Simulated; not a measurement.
# KTiPb: what a guessed cell relaxes into

Where does this trial cell of KTiPb go when cell and atoms are let free?

Method: DFT PBE, scalar-relativistic, plane waves, PAW.

## (1) The starting structure

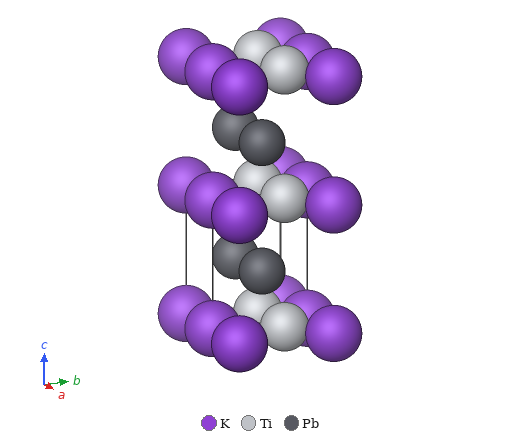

Start, viewed slightly off an axis; potassium purple, titanium light grey, lead dark grey. 2×1×2 cells are drawn. Atoms on the faces are drawn again on the opposite ones.

Coordinates:

```cif
data_structure
_symmetry_space_group_name_H-M 'P-6m2'
_symmetry_Int_Tables_number 187
_cell_length_a 4.2595
_cell_length_b 4.2595
_cell_length_c 4.3423
_cell_angle_alpha 90.000
_cell_angle_beta 90.000
_cell_angle_gamma 120.000
_cell_volume 68.23
loop_
_atom_site_label
_atom_site_type_symbol
_atom_site_symmetry_multiplicity
_atom_site_Wyckoff_symbol
_atom_site_fract_x
_atom_site_fract_y
_atom_site_fract_z
_atom_site_occupancy
K1 K 1 a 0.00000 0.00000 0.00000 1
Ti1 Ti 1 c 0.33333 0.66667 0.00000 1
Pb1 Pb 1 f 0.66667 0.33333 0.50000 1
```

Recipe of the guess: species swapped into a database cell of YHSe (P-6m2, No. 187), with K on the Y sites, Ti on the H sites and Pb on the Se sites. Lengths come from tabulated atomic sizes and are only a guess.

## (2) A first look at the guess

Contents of input.yaml:

```yaml
crystal:
  lattice:
    - [4.25953259, 0.0, 0.0]
    - [-2.1297663, 3.68886343, 0.0]
    - [0.0, 0.0, 4.34228297]
  atoms:
    - { symbol: K, position: [0.0, 0.0, 0.0] }
    - { symbol: Ti, position: [0.33333333, 0.66666667, 0.0] }
    - { symbol: Pb, position: [0.66666667, 0.33333333, 0.5] }
basis:
  ecutwfc: 420
kpoints:
  mp_grid: { grid: [6, 6, 4] }
hamiltonian:
  xc: pbe
scf:
  occupations: { method: gaussian, width: 0.1 }
  lower_state_search: "off"
output:
  forces: true
  stress: true
  eigenvalues: true
```

The run is started by

```sh
$ dft run input.yaml --threads 1 --pin off --max-ram 2048MiB --backend cpu --events-out ev --progress --plain --runs-dir out
```

Output (excerpt; [...] marks lines left out):

```text
Warning: RAYON_NUM_THREADS=1 ignored (pool sized by the plan → 1); use --threads N
[...]
Pseudopotentials: kind: paw
Pseudopotential: K, paw, valence charge 9, recommended cutoff 420 eV (normal), K.paw
Pseudopotential: Ti, paw, valence charge 12, recommended cutoff 420 eV (normal), Ti.paw
Pseudopotential: Pb, paw, valence charge 14, recommended cutoff 420 eV (normal), Pb.paw
Functional definition: PBE
[...]
Crystal: 3 atoms, lattice volume = 68.230 Å³
Basis set: ecut = 420 eV, 1329 PW (Γ), exchange–correlation on 60×60×60 points (8 copies of the dense FFT grid, shifted against one another)
Bands: 22, of which v1, the nominal top of the filled ones, is band 18 counted from 1 (17 counted from 0)
Symmetry: 12 space group operations
[...]
SCF iter   8: F=-15939.418664 eV  HF=-15939.418664 eV  |F-HF|=2.27e-9  |Δ(HF+E_count)|=   2.29e-8  Δρ=4.27e-6  dr2=1.53e-8  ethr=2.86e-10  ⟨swp⟩=5.5  Hψ=1806  notcnv=0
[...]
SCF converged after 8 iterations
Free energy (F): -15939.418664 eV
[...]
E sigma→0 (E₀):  -15939.406159 eV
Entropy (-TS):   -0.025010 eV (-8.337 meV/atom)
Fermi energy:    11.527076 eV
[...]
--- Forces (eV/Å), atoms counted from 1 ---
  atom   1  K      0.00000000     0.00000000     0.00000000
  atom   2  Ti    -0.00000000    -0.00000000     0.00000000
  atom   3  Pb     0.00000000     0.00000000     0.00000000
[...]
--- Stress (GPa, compression-positive) ---
       14.690017       0.000000       0.000000
        0.000000      14.690017       0.000000
        0.000000       0.000000      -7.256099
  P = ⅓ Tr σ = 7.3746 GPa (73.746 kbar)
--- Band table (eV; the first three rows and the last of 21) ---
[... band rows left out ...]
[...]
```

Run time: 3.8 s. Hardware: 1 thread of Arm Neoverse V1, shared host; peak memory 0.35 GiB.

The probe gives pressure 7.4 GPa, largest force 0.00 eV/Å, gap on this mesh none (metal). A cheap, loose relaxation comes first.

## (3) Rough relaxation on the coarse mesh

input.yaml: that of step 2 with these lines changed.

```diff
@@ -22 +22,6 @@
   eigenvalues: true
+relax:
+  adjacent_minimum: "off"
+  f_tol: 0.04
+  max_steps: 70
+  cell: { stress_tol: 0.4 }
```

The run is started by

```sh
$ dft run input.yaml --threads 1 --pin off --max-ram 2048MiB --backend cpu --events-out ev --progress --plain --runs-dir out
```

Output:

```text
Warning: RAYON_NUM_THREADS=1 ignored (pool sized by the plan → 1); use --threads N
Engine: dft, aarch64-unknown-linux-gnu
[... 5 set-up lines as earlier in the session ...]
  parameter kappa = 0.804
  parameter beta = 0.06672455060314922
  exchange = pbe_x(kappa = kappa, mu = beta*pi^2/3)
  correlation = pbe_c(beta = beta)
Crystal: 3 atoms, lattice volume = 68.230 Å³
Basis set: ecut = 420 eV, 1329 PW (Γ), exchange–correlation on 60×60×60 points (8 copies of the dense FFT grid, shifted against one another)
Bands: 22, of which v1, the nominal top of the filled ones, is band 18 counted from 1 (17 counted from 0)
[... 1 set-up line as earlier in the session ...]
Space group: P-6m2 (ITA 187), of the structure as read, at distance tolerance 4.1e-5 Å
k-points: 21 of 144 (time reversal used)
Non-local potential: K, projectors of the file, l = 0: 3, l = 1: 2, l = 2: 2
Non-local potential: Ti, projectors of the file, l = 0: 3, l = 1: 2, l = 2: 3, l = 3: 1
Non-local potential: Pb, projectors of the file, l = 0: 2, l = 1: 2, l = 2: 2, l = 3: 2
PAW form: soft (Blöchl's): semilocal exchange-correlation on the pseudo side does not see the compensation charge
PAW one-centre angular grid: K, 110 points (default); XC on 64 Gauss nodes
PAW one-centre angular grid: Ti, 590 points (default); XC on 64 Gauss nodes
PAW one-centre angular grid: Pb, 590 points (default); XC on 64 Gauss nodes
Initial density: superposition of atomic densities (neutral atoms: chi_scale 0, normalization atom), corrected by the library's trained network
Initial wavefunctions: pseudopotential atomic-orbital guess
Functional: x = pbe(κ = 0.804, μ = 0.2195149727645171), c = pbe(β = 0.06672455060314922)
SCF iter   1: F=—  HF=-15939.448565 eV  |F-HF|=—  |Δ(HF+E_count)|=         —  Δρ=1.02e-2  dr2=1.52e-1  ethr=1.77e-3  ⟨swp⟩=6.5  Hψ=2428  notcnv=0
preconditioner: auto → Kerker (q_TF=auto, 2.441 Å⁻¹)  [metal: Δε(μ)=0.020 eV  Ē_g=12.360 eV  σ=0.100 eV  W_gap=0.11  n_scr=20 (ndim 8)  ℏωp=22.5 eV  f_vac=0.000  D(μ)=5.29/eV (n_scr^D=70)]
SCF iter   2: F=—  HF=-15939.431606 eV  |F-HF|=—  |Δ(HF+E_count)|=   1.70e-2  Δρ=5.96e-3  dr2=5.52e-2  ethr=4.34e-4  ⟨swp⟩=1.7  Hψ=656  notcnv=0
SCF iter   3: F=—  HF=-15939.419126 eV  |F-HF|=—  |Δ(HF+E_count)|=   1.25e-2  Δρ=1.12e-3  dr2=1.79e-3  ethr=1.58e-4  ⟨swp⟩=2.0  Hψ=523  notcnv=0
SCF iter   4: F=—  HF=-15939.418623 eV  |F-HF|=—  |Δ(HF+E_count)|=   5.03e-4  Δρ=4.36e-4  dr2=2.25e-4  ethr=5.12e-6  ⟨swp⟩=2.0  Hψ=551  notcnv=0
SCF iter   5: F=—  HF=-15939.418594 eV  |F-HF|=—  |Δ(HF+E_count)|=   2.92e-5  Δρ=1.11e-4  dr2=1.35e-5  ethr=6.43e-7  ⟨swp⟩=2.0  Hψ=548  notcnv=0
SCF iter   6: F=—  HF=-15939.418664 eV  |F-HF|=—  |Δ(HF+E_count)|=   7.03e-5  Δρ=4.86e-5  dr2=1.46e-6  ethr=3.85e-8  ⟨swp⟩=3.0  Hψ=880  notcnv=0
SCF iter   7: F=—  HF=-15939.418664 eV  |F-HF|=—  |Δ(HF+E_count)|=   7.59e-8  Δρ=1.35e-5  dr2=1.90e-7  ethr=4.16e-9  ⟨swp⟩=2.0  Hψ=587  notcnv=0
SCF iter   8: F=-15939.418664 eV  HF=-15939.418664 eV  |F-HF|=2.27e-9  |Δ(HF+E_count)|=   2.29e-8  Δρ=4.26e-6  dr2=1.53e-8  ethr=2.86e-10  ⟨swp⟩=5.5  Hψ=1812  notcnv=0
SCF 1 converged in 8 iterations: F = -15939.418664 eV  dr2 = 1.53e-8
relax step   1: F+E_penalty+E_count = -15939.41866410 eV  Δ(F+E_penalty+E_count) = +0.000e0 eV  max|allowed force component| = 1.789e-16 eV/Å  Δτ_max = 0.0000 Å  P = +7.375 GPa  Ω = 68.230 Å³  (8 SCF iters, dr2 threshold 1.00e-7 eV, accepted)
Crystal: 3 atoms, lattice volume = 71.196 Å³
Basis set: ecut = 420 eV, 1387 PW (Γ), exchange–correlation on 60×60×60 points (8 copies of the dense FFT grid, shifted against one another)
Initial density: handed on by an earlier stage of this run
Initial wavefunctions: those handed on with the density
iter 1 solved again at ethr=1.45e-3 eV; its pass at ethr=3.10e-3 eV (dr2=5.09e-1 eV) is discarded
SCF iter   1: F=—  HF=-15940.166293 eV  |F-HF|=—  |Δ(HF+E_count)|=         —  Δρ=1.90e-2  dr2=5.07e-1  ethr=1.45e-3  ⟨swp⟩=1.0  Hψ=3007  notcnv=0
preconditioner: auto → Kerker (q_TF=auto, 2.424 Å⁻¹)  [metal: Δε(μ)=0.046 eV  Ē_g=12.580 eV  σ=0.100 eV  W_gap=0.24  n_scr=20 (ndim 8)  ℏωp=22.0 eV  f_vac=0.000  D(μ)=4.36/eV (n_scr^D=46)]
SCF iter   2: F=—  HF=-15940.116845 eV  |F-HF|=—  |Δ(HF+E_count)|=   4.94e-2  Δρ=9.08e-3  dr2=1.38e-1  ethr=1.45e-3  ⟨swp⟩=2.0  Hψ=553  notcnv=0
SCF iter   3: F=—  HF=-15940.096940 eV  |F-HF|=—  |Δ(HF+E_count)|=   1.99e-2  Δρ=1.24e-3  dr2=2.80e-3  ethr=3.94e-4  ⟨swp⟩=2.0  Hψ=565  notcnv=0
SCF iter   4: F=—  HF=-15940.096455 eV  |F-HF|=—  |Δ(HF+E_count)|=   4.84e-4  Δρ=4.76e-4  dr2=2.61e-4  ethr=8.00e-6  ⟨swp⟩=1.9  Hψ=593  notcnv=0
SCF iter   5: F=—  HF=-15940.096440 eV  |F-HF|=—  |Δ(HF+E_count)|=   1.59e-5  Δρ=1.65e-4  dr2=3.11e-5  ethr=7.45e-7  ⟨swp⟩=2.0  Hψ=569  notcnv=0
SCF iter   6: F=—  HF=-15940.096436 eV  |F-HF|=—  |Δ(HF+E_count)|=   3.92e-6  Δρ=7.71e-5  dr2=4.23e-6  ethr=8.87e-8  ⟨swp⟩=2.6  Hψ=775  notcnv=0
SCF iter   7: F=—  HF=-15940.096435 eV  |F-HF|=—  |Δ(HF+E_count)|=   2.48e-7  Δρ=2.10e-5  dr2=5.14e-7  ethr=1.21e-8  ⟨swp⟩=2.0  Hψ=778  notcnv=0
SCF iter   8: F=-15940.096435 eV  HF=-15940.096435 eV  |F-HF|=1.65e-8  |Δ(HF+E_count)|=   3.81e-8  Δρ=5.08e-6  dr2=3.81e-8  ethr=8.57e-10  ⟨swp⟩=5.5  Hψ=1906  notcnv=0
SCF 2 converged in 8 iterations: F = -15940.096435 eV  dr2 = 3.81e-8
relax step   2: F+E_penalty+E_count = -15940.09643547 eV  Δ(F+E_penalty+E_count) = -6.778e-1 eV  max|allowed force component| = 2.467e-17 eV/Å  Δτ_max = 0.0000 Å  P = +4.789 GPa  Ω = 71.196 Å³  energy of the carried Pulay correction = -3.104e-4 eV  (8 SCF iters, dr2 threshold 3.00e-7 eV, accepted)
Crystal: 3 atoms, lattice volume = 73.091 Å³
Basis set: ecut = 420 eV, 1435 PW (Γ), exchange–correlation on 60×60×60 points (8 copies of the dense FFT grid, shifted against one another)
iter 1 solved again at ethr=6.37e-4 eV; its pass at ethr=3.10e-3 eV (dr2=2.23e-1 eV) is discarded
SCF iter   1: F=—  HF=-15940.643162 eV  |F-HF|=—  |Δ(HF+E_count)|=         —  Δρ=1.29e-2  dr2=2.22e-1  ethr=6.37e-4  ⟨swp⟩=1.0  Hψ=2999  notcnv=0
preconditioner: auto → Kerker (q_TF=auto, 2.413 Å⁻¹)  [metal: Δε(μ)=0.035 eV  Ē_g=12.462 eV  σ=0.100 eV  W_gap=0.19  n_scr=20 (ndim 8)  ℏωp=21.7 eV  f_vac=0.000  D(μ)=5.24/eV (n_scr^D=70)]
SCF iter   2: F=—  HF=-15940.618783 eV  |F-HF|=—  |Δ(HF+E_count)|=   2.44e-2  Δρ=5.80e-3  dr2=5.60e-2  ethr=6.34e-4  ⟨swp⟩=2.0  Hψ=553  notcnv=0
SCF iter   3: F=—  HF=-15940.609836 eV  |F-HF|=—  |Δ(HF+E_count)|=   8.95e-3  Δρ=1.10e-3  dr2=2.23e-3  ethr=1.60e-4  ⟨swp⟩=2.0  Hψ=508  notcnv=0
SCF iter   4: F=—  HF=-15940.609357 eV  |F-HF|=—  |Δ(HF+E_count)|=   4.79e-4  Δρ=4.40e-4  dr2=2.27e-4  ethr=6.36e-6  ⟨swp⟩=2.0  Hψ=531  notcnv=0
SCF iter   5: F=—  HF=-15940.609311 eV  |F-HF|=—  |Δ(HF+E_count)|=   4.54e-5  Δρ=1.36e-4  dr2=2.28e-5  ethr=6.48e-7  ⟨swp⟩=2.0  Hψ=554  notcnv=0
SCF iter   6: F=—  HF=-15940.609309 eV  |F-HF|=—  |Δ(HF+E_count)|=   2.04e-6  Δρ=5.64e-5  dr2=2.53e-6  ethr=6.52e-8  ⟨swp⟩=2.5  Hψ=704  notcnv=0
SCF iter   7: F=-15940.609309 eV  HF=-15940.609309 eV  |F-HF|=7.52e-8  |Δ(HF+E_count)|=   2.23e-7  Δρ=1.56e-5  dr2=2.87e-7  ethr=8.57e-10  ⟨swp⟩=7.0  Hψ=2482  notcnv=0
SCF 3 converged in 7 iterations: F = -15940.609309 eV  dr2 = 2.87e-7
relax step   3: F+E_penalty+E_count = -15940.60930923 eV  Δ(F+E_penalty+E_count) = -5.129e-1 eV  max|allowed force component| = 9.560e-17 eV/Å  Δτ_max = 0.0000 Å  P = +3.223 GPa  Ω = 73.091 Å³  energy of the carried Pulay correction = -5.078e-4 eV  (7 SCF iters, dr2 threshold 3.00e-7 eV, accepted)
[... from here on, the SCF cycles and remarks between the steps are left out ...]
relax step   4: F+E_penalty+E_count = -15941.01543249 eV  Δ(F+E_penalty+E_count) = -4.061e-1 eV  max|allowed force component| = 1.326e-16 eV/Å  Δτ_max = 0.0000 Å  P = +2.378 GPa  Ω = 73.995 Å³  energy of the carried Pulay correction = -6.079e-4 eV  (7 SCF iters, dr2 threshold 3.00e-7 eV, accepted)
relax step   5: F+E_penalty+E_count = -15941.34234224 eV  Δ(F+E_penalty+E_count) = -3.269e-1 eV  max|allowed force component| = 6.476e-17 eV/Å  Δτ_max = 0.0000 Å  P = +1.672 GPa  Ω = 73.762 Å³  energy of the carried Pulay correction = -6.009e-4 eV  (7 SCF iters, dr2 threshold 3.00e-7 eV, accepted)
relax step   6: F+E_penalty+E_count = -15941.50865355 eV  Δ(F+E_penalty+E_count) = -1.663e-1 eV  max|allowed force component| = 2.621e-17 eV/Å  Δτ_max = 0.0000 Å  P = +1.075 GPa  Ω = 73.106 Å³  energy of the carried Pulay correction = -5.538e-4 eV  (7 SCF iters, dr2 threshold 3.00e-7 eV, accepted)
relax step   7: F+E_penalty+E_count = -15941.53067805 eV  Δ(F+E_penalty+E_count) = -2.202e-2 eV  max|allowed force component| = 5.551e-17 eV/Å  Δτ_max = 0.0000 Å  P = +0.223 GPa  Ω = 73.500 Å³  energy of the carried Pulay correction = -5.978e-4 eV  (6 SCF iters, dr2 threshold 3.00e-7 eV, accepted)
relax step   8: F+E_penalty+E_count = -15941.61665505 eV  Δ(F+E_penalty+E_count) = -8.598e-2 eV  max|allowed force component| = 4.472e-17 eV/Å  Δτ_max = 0.0000 Å  P = +2.061 GPa  Ω = 73.500 Å³  stress off target by 2.93e0 GPa  SCF on the basis re-selected at this cell (its energy is not comparable with the rows above)  (8 SCF iters)
relax step   9: F+E_penalty+E_count = -15941.65274828 eV  Δ(F+E_penalty+E_count) = -3.609e-2 eV  max|allowed force component| = 2.776e-17 eV/Å  Δτ_max = 0.0000 Å  P = +0.893 GPa  Ω = 75.744 Å³  energy of the carried Pulay correction = -2.198e-4 eV  (7 SCF iters, dr2 threshold 3.00e-7 eV, accepted)
relax step  10: F+E_penalty+E_count = -15941.66856589 eV  Δ(F+E_penalty+E_count) = -1.582e-2 eV  max|allowed force component| = 4.626e-17 eV/Å  Δτ_max = 0.0000 Å  P = +0.273 GPa  Ω = 77.488 Å³  energy of the carried Pulay correction = -4.486e-4 eV  (7 SCF iters, dr2 threshold 3.00e-7 eV, accepted)
relax step  11: F+E_penalty+E_count = -15941.67278068 eV  Δ(F+E_penalty+E_count) = -4.215e-3 eV  max|allowed force component| = 2.853e-17 eV/Å  Δτ_max = 0.0000 Å  P = +0.077 GPa  Ω = 78.257 Å³  energy of the carried Pulay correction = -5.712e-4 eV  (6 SCF iters, dr2 threshold 3.00e-7 eV, accepted)
Basis set: ecut = 420 eV, 1529 PW (Γ), exchange–correlation on 80×80×48 points (8 copies of the dense FFT grid, shifted against one another)
iter 1 solved again at ethr=3.43e-7 eV; its pass at ethr=3.10e-3 eV (dr2=1.20e-4 eV) is discarded
SCF iter   1: F=—  HF=-15941.673109 eV  |F-HF|=—  |Δ(HF+E_count)|=         —  Δρ=1.88e-4  dr2=1.36e-6  ethr=3.43e-7  ⟨swp⟩=2.9  Hψ=3444  notcnv=0
preconditioner: auto → Kerker (q_TF=auto, 2.386 Å⁻¹)  [metal: Δε(μ)=0.037 eV  Ē_g=12.570 eV  σ=0.100 eV  W_gap=0.20  n_scr=14 (ndim 8)  ℏωp=21.0 eV  f_vac=0.000  D(μ)=8.65/eV (n_scr^D=112)]
SCF iter   2: F=—  HF=-15941.673212 eV  |F-HF|=—  |Δ(HF+E_count)|=   1.03e-4  Δρ=9.57e-5  dr2=4.43e-7  ethr=3.90e-9  ⟨swp⟩=2.3  Hψ=800  notcnv=0
SCF iter   3: F=—  HF=-15941.673255 eV  |F-HF|=—  |Δ(HF+E_count)|=   4.30e-5  Δρ=1.08e-5  dr2=4.07e-8  ethr=1.27e-9  ⟨swp⟩=3.0  Hψ=775  notcnv=0
SCF iter   4: F=—  HF=-15941.673255 eV  |F-HF|=—  |Δ(HF+E_count)|=   4.17e-7  Δρ=2.42e-6  dr2=7.89e-9  ethr=1.16e-10  ⟨swp⟩=2.0  Hψ=540  notcnv=0
SCF iter   5: F=—  HF=-15941.673255 eV  |F-HF|=—  |Δ(HF+E_count)|=  3.57e-10  Δρ=1.61e-6  dr2=2.00e-9  ethr=2.25e-11  ⟨swp⟩=2.2  Hψ=612  notcnv=0
SCF iter   6: F=-15941.673255 eV  HF=-15941.673255 eV  |F-HF|=6.55e-11  |Δ(HF+E_count)|=  2.95e-10  Δρ=3.76e-7  dr2=1.26e-10  ethr=5.49e-12  ⟨swp⟩=4.1  Hψ=1421  notcnv=0
SCF 12 converged in 6 iterations: F = -15941.673255 eV  dr2 = 1.26e-10
relax step  12: F+E_penalty+E_count = -15941.67325523 eV  Δ(F+E_penalty+E_count) = -4.746e-4 eV  max|allowed force component| = 2.544e-17 eV/Å  Δτ_max = 0.0000 Å  P = +0.072 GPa  Ω = 78.257 Å³  stress off target by 1.48e-1 GPa  SCF on the basis re-selected at this cell (its energy is not comparable with the rows above)  (6 SCF iters)
basis re-selected at this cell: Δ(F+E_penalty+E_count) = -4.746e-4 eV, ΔP = -0.006 GPa vs the last step (what re-selecting the basis moved, of the pressure what is left beyond the Pulay correction that the steps carried, after the strain that the cell walked since its last selection, with what the two solves' SCF thresholds leave and, on support functions, any second-order correction that the steps lacked; it is no measure of the basis error at this ecutwfc). The dense FFT grid was sized anew with the basis: this SCF ran on 40×40×24 points, the steps before it on 36×36×24, so part of this shift can come from that change (see relax.cell in the input reference). This SCF's stress stands 1.48e-1 GPa from its target on what of the cell is left free (relax.cell.stress_tol is 4.00e-1 GPa) and its largest allowed force component is 2.54e-17 eV/Å (relax.f_tol is 4.00e-2 eV/Å): within both
SCF converged after 6 iterations
Free energy (F): -15941.673255 eV
Harris-Foulkes:  -15941.673255 eV  (|F-HF|=6.55e-11)
Internal energy: -15941.630021 eV  (E = F + TS)
E sigma→0 (E₀):  -15941.651638 eV
Entropy (-TS):   -0.043234 eV (-14.411 meV/atom)
Fermi energy:    10.078683 eV
--- Per-component energies (eV) ---
  E_band       = -317.089351
  E_kinetic    = 816.898173
  E_local      = -2534.033446  (includes V_loc(G=0)·N_el)
  E_nonlocal   = 374.847029
  E_hartree    = 992.208188
  E_xc         = -451.026286
  E_vxc        = -416.552878  (∫ρ·V_xc dr)
  E_paw        = -12240.072816  (= ΣΔE_a)
  E_vpaw       = -542.664929  (= ΣTr[D̂ρ^β])
  E_aug_tail   = 0.000182  (compensation charges beyond the density's cutoff)
  E_ewald      = -2900.451045
  E_smearing   = -0.043234  (= −TS)
  E_closure    = 0.000000  (closes the sum)
  Σ components = -15941.673255   (vs F -15941.673255, Δ=0.00e0)
--- Forces (eV/Å), atoms counted from 1 ---
  atom   1  K      0.00000000     0.00000000     0.00000000
  atom   2  Ti    -0.00000000     0.00000000     0.00000000
  atom   3  Pb     0.00000000     0.00000000    -0.00000000
  max |Σ_I F_I| component: 6.01e-17 eV/Å
--- Stress (GPa, compression-positive) ---
        0.148144      -0.000000      -0.000000
       -0.000000       0.148144      -0.000000
       -0.000000      -0.000000      -0.081420
  P = ⅓ Tr σ = 0.0716 GPa (0.716 kbar)
--- Band table (eV; the first three rows and the last of 21) ---
  k-point 0: bands = ["-47.3584", "-23.7211", "-23.7211", "-23.3723", "-21.4678", "-7.4402", "-6.9458", "-6.9458", "-6.8648", "-6.8648", "-5.0432", "-5.0432", "-4.3731", "-0.1325", "7.7741", "7.7741", "8.4763", "10.3756", "10.6896", "10.6896", "11.4413", "11.4413"]
  k-point 1: bands = ["-47.3493", "-23.7115", "-23.7115", "-23.4661", "-21.3807", "-7.0794", "-7.0161", "-7.0161", "-6.9169", "-6.9169", "-5.0386", "-4.9487", "-4.9487", "0.8948", "8.5779", "8.5779", "9.6877", "9.9346", "10.1363", "10.1363", "11.5718", "11.5718"]
  k-point 2: bands = ["-47.3402", "-23.7018", "-23.7018", "-23.5587", "-21.2911", "-7.1585", "-7.1585", "-6.8898", "-6.8898", "-6.7292", "-5.6195", "-4.8530", "-4.8530", "3.1065", "6.1304", "9.2232", "9.2232", "10.4600", "10.4600", "11.0940", "11.0940", "11.7395"]
  k-point 20: bands = ["-47.3402", "-23.7044", "-23.7020", "-23.5586", "-21.2872", "-7.1680", "-7.1467", "-6.9013", "-6.8860", "-6.7108", "-5.6074", "-4.8794", "-4.8529", "3.0640", "6.7308", "8.6168", "8.7494", "9.9929", "10.3759", "10.4038", "10.7919", "12.6978"]
--- Relaxed structure (10 steps of the walk, 10 accepted, 2 SCFs on fresh bases) ---
  F+E_penalty+E_count = -15941.67325523 eV   max|allowed force component| = 2.544e-17 eV/Å   (the final SCF, on the basis selected at the relaxed cell)
  cell:  # Å, volume = 78.2569 Å³
    - [5.402652059965737, 3.661461464270926e-9, 0.0]
    - [-2.701326033153787, 4.678833929907927, 0.0]
    - [0.0, 0.0, 3.09583681879865]
  atoms:
    - { symbol: K, position: [4.670201345303804e-33, 2.7641926237742833e-33, 0.0] }
    - { symbol: Ti, position: [0.33333333333333315, 0.6666666666666663, 0.0] }
    - { symbol: Pb, position: [0.6666666666666665, 0.3333333333333332, 0.5] }
```

It took 53 s on 1 thread of Arm Neoverse V1, shared host; peak memory 0.39 GiB.

The steps of the relaxation:

| step | E - E(step 1) (eV/cell) | largest force component (eV/Å) | pressure (GPa) | volume (Å³) |
| --- | --- | --- | --- | --- |
| 1 | 0.0000 | 0.0000 | 7.37 | 68.23 |
| 2 | -0.6778 | 0.0000 | 4.79 | 71.20 |
| 3 | -1.1906 | 0.0000 | 3.22 | 73.09 |
| 4 | -1.5968 | 0.0000 | 2.38 | 73.99 |
| 5 | -1.9237 | 0.0000 | 1.67 | 73.76 |
| 6 | -2.0900 | 0.0000 | 1.07 | 73.11 |
| 7 | -2.1120 | 0.0000 | 0.22 | 73.50 |
| 8 | -2.1980 | 0.0000 | 2.06 | 73.50 |
| 9 | -2.2341 | 0.0000 | 0.89 | 75.74 |
| 10 | -2.2499 | 0.0000 | 0.27 | 77.49 |
| 11 | -2.2541 | 0.0000 | 0.08 | 78.26 |
| 12 | -2.2546 | 0.0000 | 0.07 | 78.26 |

Step 1 is the start. Steps 8, 12 each repeat the geometry before them on a plane-wave basis chosen anew, so the energy can jump there without any move.

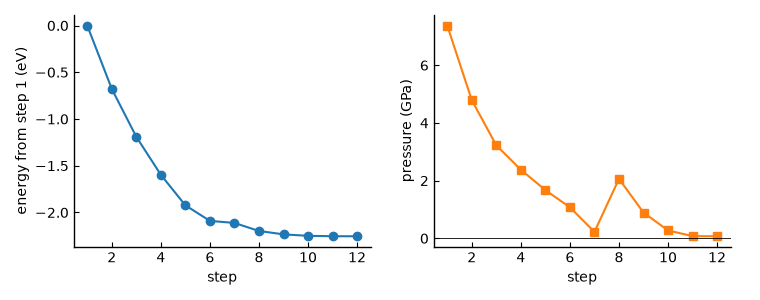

Energy and pressure along the relaxation.

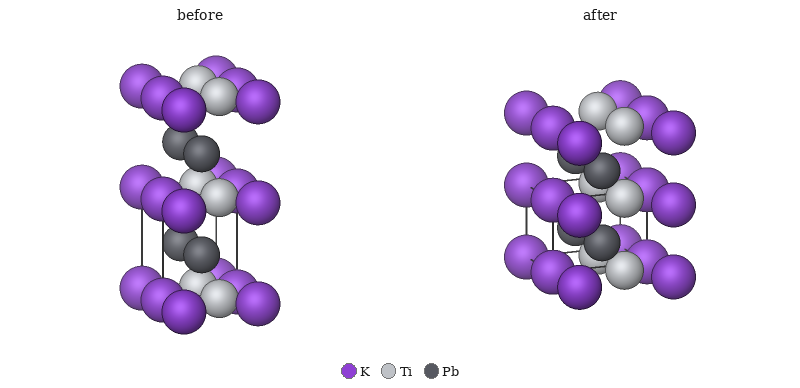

Before and after, at one scale.

|  | before | after | change |
| --- | --- | --- | --- |
| a (Å) | 4.260 | 5.403 | +26.8 % |
| b (Å) | 4.260 | 5.403 | +26.8 % |
| c (Å) | 4.342 | 3.096 | -28.7 % |
| volume (Å³/atom) | 22.74 | 26.09 | +14.7 % |
| shortest distance (Å) | 2.459 | 3.096 | +25.9 % |
| space group (0.01 Å) | P-6m2 | P-6m2 | same |

Forces and stress were held to the start's 12 operations: a distortion of lower symmetry was not tested.

[end of part 1 of 2]
